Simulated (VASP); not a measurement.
## Run report: C, phonon calculation (part 1 of 3)

C (P6₃/mmc, 4 atoms in the cell), computed with Kohn-Sham DFT of a periodic cell, PBEsol with D4, VASP PAW PBE potentials, recommended, no spin polarisation (VASP 6.6.1).

The structure derives from an entry of the Crystallography Open Database.

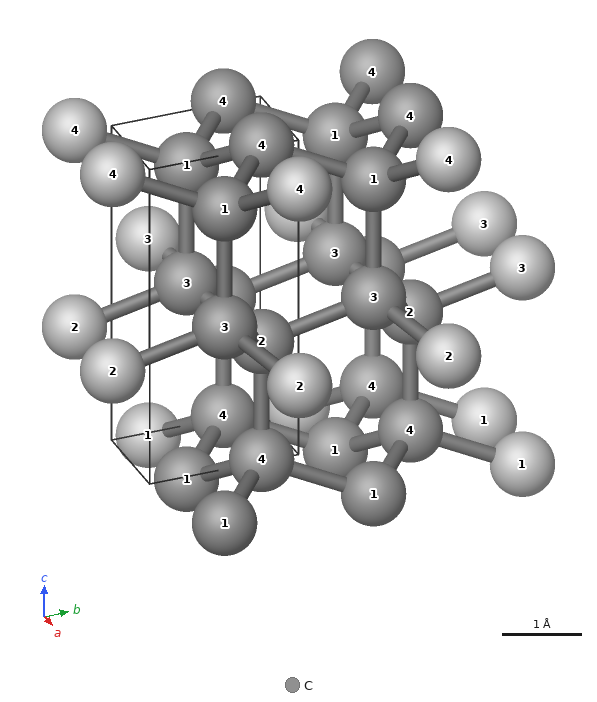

**Figure 1.** The structure as given in the input (ball-and-stick view of the cell of the calculation, repeated 2 × 2 × 1, seen slightly off an axis; neighbours outside the cell are drawn fainter; atoms are numbered from 1 in the order of the input). Near neighbours in the crystal (not all of them lie inside the picture): C has 4 C at 1.54 Å.

**INCAR**
```
SYSTEM = C
PREC = Accurate ; ENCUT = 520
EDIFF = 1E-8 ; ISMEAR = 0
SIGMA = 0.01 ; LREAL = .False.
LASPH = .True. ; NELM = 100
ALGO = Fast ; ISIF = 2
LWAVE = .False. ; LCHARG = .False.
GGA = PS ; IVDW = 13
NBANDS = 16 ; IBRION = 6
NFREE = 2 ; POTIM = 0.015
NSW = 1
```

**KPOINTS**
```
regular mesh
0
Gamma
  12 12 7
  0 0 0
```

**POSCAR**
```
C
1.0
    2.5221000000      0.0000000000      0.0000000000
   -1.2610500000      2.1842026709      0.0000000000
    0.0000000000      0.0000000000      4.1186000000
C
4
Direct
    0.6666666667      0.3333333333      0.9375000000
    0.3333333333      0.6666666667      0.4375000000
    0.6666666667      0.3333333333      0.5625000000
    0.3333333333      0.6666666667      0.0625000000
```

Run as:
```bash
cat potpaw_PBE.64/C/POTCAR > POTCAR
mpirun -np 1 vasp_std > vasp.out
```

**OSZICAR**
```
N       E                     dE             d eps       ncg     rms          rms(c)
DAV:   1     0.180578152638E+02    0.18058E+02   -0.84133E+03  2432   0.983E+02
DAV:   2    -0.379850807546E+02   -0.56043E+02   -0.51917E+02  3440   0.187E+02
DAV:   3    -0.397112125848E+02   -0.17261E+01   -0.17220E+01  3000   0.282E+01
DAV:   4    -0.397174990626E+02   -0.62865E-02   -0.62845E-02  3096   0.210E+00
DAV:   5    -0.397175343991E+02   -0.35337E-04   -0.35336E-04  2904   0.135E-01    0.790E+00
RMM:   6    -0.387226275926E+02    0.99491E+00   -0.55498E-01  2432   0.458E+00    0.465E+00
RMM:   7    -0.383755360194E+02    0.34709E+00   -0.87730E-01  2432   0.604E+00    0.919E-01
RMM:   8    -0.383801487219E+02   -0.46127E-02   -0.45919E-02  2432   0.177E+00    0.141E-01
RMM:   9    -0.383805241677E+02   -0.37545E-03   -0.82901E-03  2432   0.673E-01    0.727E-02
RMM:  10    -0.383805527728E+02   -0.28605E-04   -0.99274E-04  2432   0.239E-01    0.321E-02
RMM:  11    -0.383805452846E+02    0.74882E-05   -0.15263E-04  2432   0.925E-02    0.182E-03
RMM:  12    -0.383805477412E+02   -0.24566E-05   -0.21074E-05  2432   0.365E-02    0.305E-03
RMM:  13    -0.383805479906E+02   -0.24946E-06   -0.31235E-06  2432   0.128E-02    0.551E-03
RMM:  14    -0.383805486057E+02   -0.61510E-06   -0.59628E-07  2432   0.591E-03    0.177E-03
RMM:  15    -0.383805485066E+02    0.99141E-07   -0.94090E-08  2278   0.217E-03    0.126E-03
RMM:  16    -0.383805484786E+02    0.27940E-07   -0.26557E-08  1986   0.112E-03    0.703E-04
RMM:  17    -0.383805484584E+02    0.20274E-07   -0.20284E-08  1892   0.998E-04    0.252E-04
RMM:  18    -0.383805484491E+02    0.92730E-08   -0.16075E-09  1804   0.329E-04
   1 F= -.38856047E+02 E0= -.38856047E+02  d E =-.440451E-75
 Found     2 degrees of freedom:
       N       E                     dE             d eps       ncg     rms          rms(c)
DAV:   1    -0.383764828239E+02    0.40656E-02   -0.46671E-01 18176   0.504E+00    0.134E-01
RMM:   2    -0.383765004826E+02   -0.17659E-04   -0.28381E-03 16192   0.431E-01    0.747E-02
RMM:   3    -0.383764312055E+02    0.69277E-04   -0.34851E-04 16192   0.139E-01    0.118E-02
RMM:   4    -0.383764345331E+02   -0.33277E-05   -0.31443E-05 16192   0.423E-02    0.628E-03
RMM:   5    -0.383764348506E+02   -0.31747E-06   -0.45337E-06 16192   0.143E-02    0.428E-04
RMM:   6    -0.383764349334E+02   -0.82836E-07   -0.82319E-07 16108   0.505E-03    0.251E-04
RMM:   7    -0.383764349512E+02   -0.17813E-07   -0.18399E-07 14804   0.217E-03    0.684E-05
RMM:   8    -0.383764349549E+02   -0.36300E-08   -0.38843E-08 12896   0.872E-04
   2 F= -.38851934E+02 E0= -.38851934E+02  d E =-.817466E-37
       N       E                     dE             d eps       ncg     rms          rms(c)
DAV:   1    -0.383771750797E+02   -0.74013E-03   -0.94242E-01 16592   0.690E+00    0.266E-01
RMM:   2    -0.383767401757E+02    0.43490E-03   -0.65172E-03 16192   0.641E-01    0.150E-01
RMM:   3    -0.383764284317E+02    0.31174E-03   -0.10749E-03 16192   0.243E-01    0.196E-02
RMM:   4    -0.383764342705E+02   -0.58388E-05   -0.66731E-05 16192   0.689E-02    0.104E-02
RMM:   5    -0.383764348228E+02   -0.55224E-06   -0.81390E-06 16192   0.226E-02    0.883E-04
RMM:   6    -0.383764349266E+02   -0.10382E-06   -0.10679E-06 16192   0.690E-03    0.447E-04
RMM:   7    -0.383764349502E+02   -0.23581E-07   -0.23559E-07 15818   0.293E-03    0.139E-04
RMM:   8    -0.383764349543E+02   -0.41888E-08   -0.42734E-08 13367   0.109E-03
   3 F= -.38851934E+02 E0= -.38851934E+02  d E =-.297750E-36
       N       E                     dE             d eps       ncg     rms          rms(c)
DAV:   1    -0.383747559214E+02    0.16790E-02   -0.91473E-01  3600   0.714E+00    0.183E-01
RMM:   2    -0.383748689281E+02   -0.11301E-03   -0.75215E-03  3584   0.712E-01    0.102E-01
RMM:   3    -0.383746545269E+02    0.21440E-03   -0.52483E-04  3584   0.197E-01    0.423E-02
RMM:   4    -0.383745429469E+02    0.11158E-03   -0.95172E-05  3584   0.722E-02    0.604E-03
RMM:   5    -0.383745321369E+02    0.10810E-04   -0.75517E-06  3584   0.219E-02    0.304E-03
RMM:   6    -0.383745212442E+02    0.10893E-04   -0.16533E-06  3586   0.894E-03    0.678E-04
RMM:   7    -0.383745198416E+02    0.14026E-05   -0.24119E-07  3586   0.332E-03    0.222E-04
RMM:   8    -0.383745191097E+02    0.73191E-06   -0.47603E-08  3072   0.130E-03    0.797E-05
RMM:   9    -0.383745187376E+02    0.37205E-06   -0.10311E-08  2781   0.533E-04    0.190E-05
RMM:  10    -0.383745187003E+02    0.37386E-07   -0.19826E-09  2412   0.221E-04    0.819E-06
RMM:  11    -0.383745186820E+02    0.18272E-07   -0.41393E-10  1971   0.116E-04    0.371E-06
RMM:  12    -0.383745186805E+02    0.14469E-08   -0.80927E-11  1784   0.888E-05
   4 F= -.38850013E+02 E0= -.38850013E+02  d E =-.622122E-16
       N       E                     dE             d eps       ncg     rms          rms(c)
DAV:   1    -0.383758986899E+02   -0.13800E-02   -0.15641E+00  3584   0.908E+00    0.283E-01
RMM:   2    -0.383756603250E+02    0.23836E-03   -0.11918E-02  3584   0.876E-01    0.146E-01
RMM:   3    -0.383755189712E+02    0.14135E-03   -0.82942E-04  3584   0.239E-01    0.660E-02
RMM:   4    -0.383754857809E+02    0.33190E-04   -0.14272E-04  3587   0.874E-02    0.100E-02
RMM:   5    -0.383754857109E+02    0.69953E-07   -0.11375E-05  3584   0.265E-02    0.585E-03
RMM:   6    -0.383754857762E+02   -0.65256E-07   -0.21507E-06  3586   0.103E-02    0.983E-04
RMM:   7    -0.383754857910E+02   -0.14798E-07   -0.32919E-07  3572   0.370E-03    0.608E-04
RMM:   8    -0.383754857983E+02   -0.72866E-08   -0.68459E-08  3150   0.151E-03
   5 F= -.38850989E+02 E0= -.38850989E+02  d E =-.110599E-15
```

**Parts of OUTCAR**
```
SYSTEM = C
   PREC = Accurate
   ENCUT = 520
   EDIFF = 1E-8
   ISMEAR = 0
   LREAL = .False.
   LASPH = .True.
   NELM = 100
   ISIF = 2
   GGA = PS
   IVDW = 13
   IBRION = 6
   NFREE = 2
   POTIM = 0.015
   NSW = 1

 ion  position               nearest neighbor table
   1  0.667  0.333  0.938-   4 1.54   4 1.54   4 1.54   3 1.54
   2  0.333  0.667  0.438-   3 1.54   3 1.54   3 1.54   4 1.54
   3  0.667  0.333  0.562-   2 1.54   2 1.54   2 1.54   1 1.54
   4  0.333  0.667  0.062-   1 1.54   1 1.54   1 1.54   2 1.54

  LATTYP: Found a hexagonal cell.
 ALAT       =     2.5221000000
 C/A-ratio  =     1.6330042425

  Lattice vectors:

 A1 = (   2.5221000000,   0.0000000000,   0.0000000000)
 A2 = (  -1.2610500000,   2.1842026709,   0.0000000000)
 A3 = (   0.0000000000,   0.0000000000,   4.1186000000)

Analysis of symmetry for initial positions (statically):
=====================================================================
 Subroutine PRICEL returns:
 Original cell was already a primitive cell.

 Routine SETGRP: Setting up the symmetry group for a
 hexagonal supercell.

 Subroutine GETGRP returns: Found 24 space group operations
 (whereof 12 operations were pure point group operations)
 out of a pool of 24 trial point group operations.

The static configuration has the point symmetry D_3d.
 The point group associated with its full space group is D_6h.

Analysis of symmetry for dynamics (positions and initial velocities):
=====================================================================
 Subroutine PRICEL returns:
 Original cell was already a primitive cell.

 Routine SETGRP: Setting up the symmetry group for a
 hexagonal supercell.

 Subroutine GETGRP returns: Found 24 space group operations
 (whereof 12 operations were pure point group operations)
 out of a pool of 24 trial point group operations.

The dynamic configuration has the point symmetry D_3d.
 The point group associated with its full space group is D_6h.

 Subroutine INISYM returns: Found 24 space group operations
 (whereof 12 operations are pure point group operations),
 and found     1 'primitive' translations

----------------------------------------------------------------------------------------

                                     Primitive cell

  volume of cell :      22.6885

  direct lattice vectors                    reciprocal lattice vectors
     2.522100000  0.000000000  0.000000000     0.396494984  0.228916486  0.000000000
    -1.261050000  2.184202671  0.000000000     0.000000000  0.457832972  0.000000000
     0.000000000  0.000000000  4.118600000     0.000000000  0.000000000  0.242800952

  length of vectors
     2.522100000  2.522100000  4.118600000     0.457832972  0.457832972  0.242800952

  position of ions in fractional coordinates (direct lattice)
     0.666666667  0.333333333  0.937500000
     0.333333333  0.666666667  0.437500000
     0.666666667  0.333333333  0.562500000
     0.333333333  0.666666667  0.062500000

  ion indices of the primitive-cell ions
   primitive index   ion index
                 1           1
                 2           2
                 3           3
                 4           4

----------------------------------------------------------------------------------------

 KPOINTS: regular mesh

Automatic generation of k-mesh.
 Grid dimensions read from file:
 generate k-points for:   12   12    7

 Generating k-lattice:

  Cartesian coordinates                     Fractional coordinates (reciprocal lattice)
     0.033041249  0.019076374  0.000000000     0.083333333  0.000000000  0.000000000
     0.000000000  0.038152748  0.000000000     0.000000000  0.083333333  0.000000000
     0.000000000  0.000000000  0.034685850     0.000000000  0.000000000  0.142857143

  Length of vectors
     0.038152748  0.038152748  0.034685850

  Shift w.r.t. Gamma in fractional coordinates (k-lattice)
     0.000000000  0.000000000  0.000000000

 Subroutine IBZKPT returns following result:
 ===========================================

 Found     76 irreducible k-points:

 Following reciprocal coordinates:
            Coordinates               Weight
  0.000000  0.000000  0.000000      1.000000
  0.083333  0.000000  0.000000      6.000000
  0.166667  0.000000  0.000000      6.000000
  0.250000  0.000000  0.000000      6.000000
  0.333333  0.000000  0.000000      6.000000
  0.416667 -0.000000  0.000000      6.000000
  0.500000  0.000000  0.000000      3.000000
  0.083333  0.083333  0.000000      6.000000
  0.166667  0.083333  0.000000     12.000000
  0.250000  0.083333  0.000000     12.000000
  0.333333  0.083333  0.000000     12.000000
  0.416667  0.083333  0.000000     12.000000
  0.166667  0.166667  0.000000      6.000000
  0.250000  0.166667  0.000000     12.000000
  0.333333  0.166667  0.000000     12.000000
  0.416667  0.166667  0.000000      6.000000
  0.250000  0.250000  0.000000      6.000000
  0.333333  0.250000  0.000000     12.000000
  0.333333  0.333333  0.000000      2.000000
  0.000000  0.000000  0.142857      2.000000
  0.083333  0.000000  0.142857     12.000000
  0.166667  0.000000  0.142857     12.000000
  0.250000  0.000000  0.142857     12.000000
  0.333333  0.000000  0.142857     12.000000
 [... further k-points ...]
   k-points           NKPTS =     76   k-points in BZ     NKDIM =     76   number of bands    NBANDS=     16
   number of dos      NEDOS =    301   number of ions     NIONS =      4
   total plane-waves  NPLWV =  12800
   dimension x,y,z NGX =    20 NGY =   20 NGZ =   32
   dimension x,y,z NGXF=    40 NGYF=   40 NGZF=   64
   ions per type =               4
   NGX,Y,Z   is equivalent  to a cutoff of  13.18, 13.18, 12.92 a.u.
   NGXF,Y,Z  is equivalent  to a cutoff of  26.37, 26.37, 25.83 a.u.
 SYSTEM =  C
   PREC   = accura    normal or accurate (medium, high low for compatibility)
   ISTART =      0    job   : 0-new  1-cont  2-samecut
   ICHARG =      2    charge: 1-file 2-atom 10-const
   ISPIN  =      1    spin polarized calculation?
   LNONCOLLINEAR =      F non collinear calculations
   LSORBIT =      F    spin-orbit coupling
   LASPH  =      T    aspherical Exc in radial PAW
   ENCUT  =  520.0 eV  38.22 Ry    6.18 a.u.   4.69  4.69  7.66*2*pi/ulx,y,z
   NELM   =    100;   NELMIN=  2; NELMDL= -5     # of ELM steps
   EDIFF  = 0.1E-07   stopping-criterion for ELM
   LREAL  =      F    real-space projection
   EDIFFG = 0.1E-06   stopping-criterion for IOM
   NSW    =     85    number of steps for IOM
   IBRION =      6    ionic relax: 0-MD 1-quasi-New 2-CG
   NFREE  =      2    steps in history (QN), initial steepest desc. (CG)
   ISIF   =      2    stress and relaxation
   ISYM   =      2    0-nonsym 1-usesym 2-fastsym
   POTIM  = 0.0150    time-step for ionic-motion
   TEBEG  =    0.0;   TEEND  =   0.0 temperature during run
   PSTRESS=    0.0 pullay stress
   NELECT =      16.0000    total number of electrons
   NUPDOWN=      -1.0000    fix difference up-down
   EMIN   =  10.00;   EMAX   =-10.00  energy-range for DOS
   EFERMI =   0.00;   METHOD = LEGACY
   ISMEAR =     0;   SIGMA  =   0.01  broadening in eV -4-tet -1-fermi 0-gaus
   EFERMI_NEDOS =   21; number of points for ismear=-14 and -15
   IALGO  =     68    algorithm
   IMIX   =      4    mixing-type and parameters
     AMIX     =   0.40;   BMIX     =  1.00
     AMIX_MAG =   1.60;   BMIX_MAG =  1.00
  volume/ion in A,a.u.               =       5.67        38.28
  Fermi-wavevector in a.u.,A,eV,Ry     =   1.457180  2.753671 28.890252  2.123374
  Thomas-Fermi vector in A             =   2.574012
   LORBIT       =      0    0 simple, 1 ext, 2 COOP (PROOUT), +10 PAW based schemes
   GGA     = PS    functional components
   LHFCALC =     F    Hartree Fock is set to
   AEXX    =    0.0000 exact exchange contribution
   IVDW    =    13    specifies the selected vdW correction
   VDW_S6         =  1.00000000  s6, scaling of the dipole-dipole dispersion
   VDW_S8         =  1.71885698  s8, scaling of the dipole-quadrupole dispersion
   VDW_A1         =  0.47901421  a1, scaling of the critical radii
   VDW_A2         =  5.96771589  a2, offset of the critical radii
   VDW_S9         =  1.00000000  s9, scaling of the three-body dispersion
```

Time and hardware: the PBEsol+D4 phonon run behind this needed 2.5 min of wall time on one MPI rank of AMD EPYC 9R45 (Zen 5). The host was shared with other jobs, which can slow a run.
